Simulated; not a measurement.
## Run report: CH4OSn, single-point calculation

CH4OSn, computed with RKS BHLYP-D4/def2-TZVPP.

The geometry comes from this level: PBE0-D4/def2-TZVP.

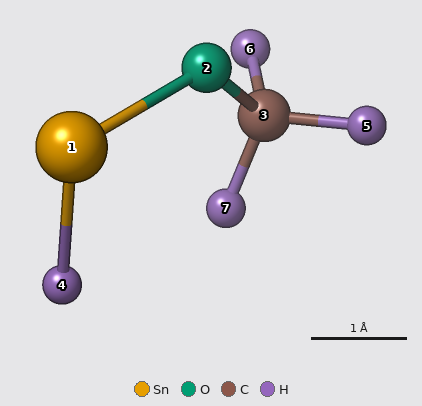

Fig. 1: The structure as given in the input (ball-and-stick view, seen at a tilt; atoms are numbered from 1 in the order of the input). Sticks mark near contacts.

Results in brief

```json
{"quantity": "outcome", "value": "converged"}
{"quantity": "total energy", "value": "−8978.3159 eV"}
{"quantity": "mean-field energy", "value": "−8978.1558 eV"}
{"quantity": "dispersion energy", "value": "−0.1601 eV"}
{"quantity": "SCF solution under orbital rotations", "value": "stable"}
{"quantity": "hardware", "value": "4 threads of Intel Xeon, 31 GiB of memory available, shared host"}
{"quantity": "wall time", "value": "0.7 s (CPU time 2.3 s)"}
{"quantity": "peak memory", "value": "0.43 GiB"}
```

The input
```yaml
crystal:
  periodic: [false, false, false]
  atoms:
    - {symbol: Sn, position_ang: [-1.894724, -0.054710, 0.516101]}
    - {symbol: O, position_ang: [-0.651578, 0.335799, -0.961000]}
    - {symbol: C, position_ang: [0.594976, -0.252591, -1.213748]}
    - {symbol: H, position_ang: [-0.824483, -1.304581, 1.232663]}
    - {symbol: H, position_ang: [1.377427, 0.515244, -1.213565]}
    - {symbol: H, position_ang: [0.591621, -0.724361, -2.203302]}
    - {symbol: H, position_ang: [0.858406, -1.014593, -0.468508]}
basis:
  gaussian: {orbitals: def2-TZVPP}
hamiltonian: {xc: {name: BHLYP}, dispersion: d4}
```

Run as:
```bash
dft run in.yaml --threads 4 --pin off --events-out ev --progress --plain --max-ram 9574MiB
```

Output
```
Functional definition: BHLYP
  name "BHLYP"
  cite "Becke, J. Chem. Phys. 98, 1372 (1993) doi:10.1063/1.464304"
  cite "Becke, Phys. Rev. A 38, 3098 (1988) doi:10.1103/PhysRevA.38.3098"
  cite "Lee, Yang & Parr, Phys. Rev. B 37, 785 (1988) doi:10.1103/PhysRevB.37.785"
  parameter a = 0.5
  exchange = (1 - a)*b88_x + a*exact_x
  correlation = lyp_c
1118 factors; their error is unknown
mean field evaluation 1: about -8972.7529 eV, gradient 5.1e1 eV
mean field evaluation 2: about -8955.3796 eV, gradient 1.0e2 eV
mean field evaluation 4: about -8977.9385 eV, gradient 4.5e0 eV
mean field evaluation 8: about -8977.9824 eV, gradient 6.0e-2 eV
mean field evaluation 16: about -8978.1556 eV, gradient 1.1e-4 eV
mean field -8978.15562960 eV, -329.9411337755 hartree, gradient 2.4e-5 eV, S^2 0.000000; 0 other end points of the search recorded, 0 dependent functions left out
reference -8978.15580298 eV, -329.9411401471 hartree; 20, 20 occupied and 148, 148 virtual orbitals, 1118 factors
Total energy: -8978.31593478 eV, -329.9470248821 hartree
```
